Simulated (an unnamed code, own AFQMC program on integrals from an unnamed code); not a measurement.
# C₂H₃O (doublet): quantum Monte Carlo beside coupled cluster as a fragment species, def2-TZVP, part 2 of 2

unnamed code, Gaussian basis, and an in-house AFQMC program on its integrals; all values are calculated; def2-TZVP, frozen cores. The steps go on from the part before.

## Step 12: CCSD(T) on ROHF

Input file in.yaml:

```yaml
crystal:
  periodic: [false, false, false]
  atoms:
    - {symbol: C, position_ang: [-0.585151, 0.204099, 0.043871]}
    - {symbol: C, position_ang: [0.660534, -0.412678, 0.370828]}
    - {symbol: O, position_ang: [1.049668, -1.455015, -0.144199]}
    - {symbol: H, position_ang: [-1.230249, -0.269538, -0.701480]}
    - {symbol: H, position_ang: [-0.902355, 1.134280, 0.522328]}
    - {symbol: H, position_ang: [1.284244, 0.108463, 1.137402]}
basis:
  gaussian: {orbitals: def2-TZVP}
magnetization: {spin_polarized: false, initial_magnetization: 1}
correlation: {method: ccsd_t, electrons: outside_noble_gas, hamiltonian_folder: ham}
```

On the command line:

```console
$ dft run in.yaml --threads 1 --pin off --events-out ev --progress --plain --max-ram 24576MiB --backend cuda --devices 0, --max-vram 18GiB
```

What it wrote (excerpt; [...] marks lines left out):

```text
Functional definition: HF
  name "HF"
  cite "Fock, Z. Phys. 61, 126 (1930) doi:10.1007/BF01340294"
  parent pbe
[...]
752 factors; integrals over basis functions are off by at most 1.1e-3 eV
[...]
mean field -4145.58813377 eV, -152.3475539355 hartree, gradient 2.6e-6 eV, S^2 0.750000; 2 other end points of the search recorded, 0 dependent functions left out
determinant -4145.58813377 eV, -152.3475539355 hartree, with singles and doubles -4160.65199816 eV, -152.9011407412 hartree
determinant -4144.35127422 eV, -152.3021001855 hartree, with singles and doubles -4159.24137662 eV, -152.8493013557 hartree
3 core orbitals not correlated: weight in the atoms' cores, before any rotation towards them, 1.000 or more for the frozen orbitals, at most 0.000 for the correlated occupied ones
reference -4145.58813377 eV, -152.3475539355 hartree; 9, 8 occupied and 99, 100 virtual orbitals, 752 factors
second order -14.29043211 eV of doubles, -0.09004503 eV of singles
cycle   1  -14.94185870 eV  change    -1.2e0 eV  update   2.2e-2
[...]
cycle  10  -14.97854791 eV  change    5.7e-6 eV  update   1.1e-5
perturbative correction -0.62226034 eV, -0.0228676456 hartree
Total energy: -4161.18894201 eV, -152.9208730638 hartree
```

Wall time 6.5 s (1 × NVIDIA H100 80GB HBM3 with 1 thread of AMD EPYC 7R13 (Zen 3), shared host); peak host memory 2.1 GiB.

From the report: correlation -15.6008 eV; T1 0.028; largest double amplitude 0.07.

This run also writes the integrals to the folder ham.

## Step 13: Phaseless AFQMC, CISD trial on ROHF

It reads the integrals that the CCSD(T) run on this determinant wrote.

On the command line:

```console
$ afqmc ham --method phaseless --trial cisd --walkers 1200 --populations 20 --least-time 60 --time-step 0.005 --steps-per-block 50 --equilibration-blocks 28 --max-blocks 4000 --target-error 0.00024 --factor-cut 1e-05 --start spin_pure --seed 7861 --release-times 0.24,0.51,0.99,1.5 --release-step 0.03 --release-every 4 --taylor-order 6
```

What it wrote:

```text
orbitals 108  electrons 9 8  factors 752 of 752
reference energy -152.34755394 Eh
CCSD correlation -0.55045191 Eh in 15 cycles, weight of the determinant in the CISD state 0.8307
energy of the start -152.898003 Eh
 block  time / (1/Eh)  mean weight  energy / Eh
     1     0.250  1.0001  -152.891015
     2     0.500  0.9997  -152.901753
     3     0.750  0.9991  -152.907760
     4     1.000  0.9994  -152.910699
     5     1.250  1.0007  -152.914989
     6     1.500  0.9996  -152.918973
     7     1.750  1.0009  -152.921533
     8     2.000  1.0005  -152.919576
     9     2.250  0.9991  -152.916205
    10     2.500  1.0012  -152.919111
    13     3.250  1.0004  -152.923878
    19     4.750  0.9990  -152.924715
    25     6.250  1.0003  -152.919718
    31     7.750  1.0003  -152.922726
    37     9.250  1.0004  -152.923366
    43    10.750  1.0008  -152.924727
    49    12.250  1.0005  -152.920910
    55    13.750  0.9996  -152.922504
    61    15.250  1.0011  -152.921625
    67    16.750  0.9994  -152.922754
    73    18.250  0.9998  -152.921093
    79    19.750  0.9992  -152.923177
    85    21.250  0.9998  -152.921473
    91    22.750  1.0006  -152.922287
    97    24.250  1.0003  -152.923710
   103    25.750  0.9989  -152.921509
   109    27.250  0.9994  -152.922255
   115    28.750  1.0005  -152.926708
   121    30.250  1.0000  -152.925662
   127    31.750  0.9998  -152.922252
   133    33.250  1.0000  -152.921918
   139    34.750  1.0009  -152.917802
   145    36.250  1.0006  -152.917523
   151    37.750  0.9992  -152.917533
   157    39.250  1.0012  -152.922737
   163    40.750  0.9994  -152.922204
   169    42.250  1.0003  -152.921696
   175    43.750  1.0006  -152.921348
   181    45.250  0.9996  -152.919933
   187    46.750  1.0003  -152.916536
   193    48.250  0.9990  -152.920156
   199    49.750  0.9996  -152.921331
   205    51.250  1.0006  -152.920295
   211    52.750  0.9996  -152.921651
   217    54.250  1.0007  -152.919968
   223    55.750  1.0002  -152.921421
   229    57.250  1.0010  -152.925460
   235    58.750  1.0000  -152.922752
   241    60.250  1.0006  -152.922334
   247    61.750  1.0000  -152.923655
   253    63.250  0.9999  -152.928658
   259    64.750  1.0002  -152.921693
   265    66.250  1.0009  -152.918758
   271    67.750  0.9995  -152.922170
error from the spread of 20 populations
released: time / (1/Eh)  energy / Eh  error  mean overlap
  0.24  -152.922178  0.000311  0.9940
  0.51  -152.922183  0.000398  0.9939
  0.99  -152.923434  0.000337  0.9729
  1.50  -152.923604  0.000526  0.9570
energy -152.921898 +/- 0.000313 Eh
```

Hardware: 1 × NVIDIA H100 80GB HBM3 with 2 threads of AMD EPYC 7R13 (Zen 3), shared host.

Energy -4161.2168 ± 0.0085 eV. Caveats: constraint bias not in the error.

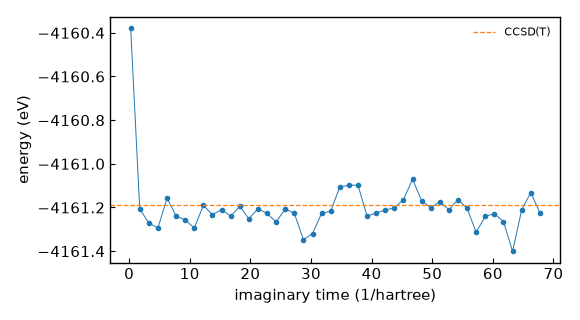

Block energies along the walk.

## Step 14: All levels side by side

On the UHF determinant, counted from CCSD(T) (a yardstick, not exact):

```tsv
level	energy (eV)	from CCSD(T) (kJ/mol)	statistical error (kJ/mol)
HF	-4145.9802	+1466.3	
MP2	-4159.6164	+150.6	
CCSD	-4160.5882	+56.8	
CCSD(T)	-4161.1770	0.0	
Phaseless AFQMC, CISD trial, step 0.005, 1200 walkers	-4161.2211	-4.3	0.6
```

On the ROHF determinant, counted from CCSD(T) (a yardstick, not exact):

```tsv
level	energy (eV)	from CCSD(T) (kJ/mol)	statistical error (kJ/mol)
HF	-4145.5881	+1505.2	
MP2	-4159.9686	+117.7	
CCSD	-4160.5667	+60.0	
CCSD(T)	-4161.1889	0.0	
Phaseless AFQMC, CISD trial, step 0.005, 1200 walkers	-4161.2168	-2.7	0.8
```

The functionals' totals stand on their own zeros and serve differences with other points: PBE -4164.721 eV; r2SCAN -4167.436 eV; PBE0 -4164.860 eV; B3LYP -4169.841 eV; wB97M-V -4167.972 eV; B2PLYP -4166.318 eV.

## Step 15: Summary of results

What follows sums up all 2 parts.

| quantity | value |
| --- | --- |
| Phaseless AFQMC, CISD trial on UHF from CCSD(T) | -4.3 ± 0.6 kJ/mol |
| Phaseless AFQMC, CISD trial on ROHF from CCSD(T) | -2.7 ± 0.8 kJ/mol |

On UHF the phaseless walk with the CISD trial lies -4.3 kJ/mol from CCSD(T), 7 times its error bar. On ROHF the phaseless walk with the CISD trial lies -2.7 kJ/mol from CCSD(T), 3 times its error bar. Error bars are statistical and leave out the constraint, the time step and what remains of the start.
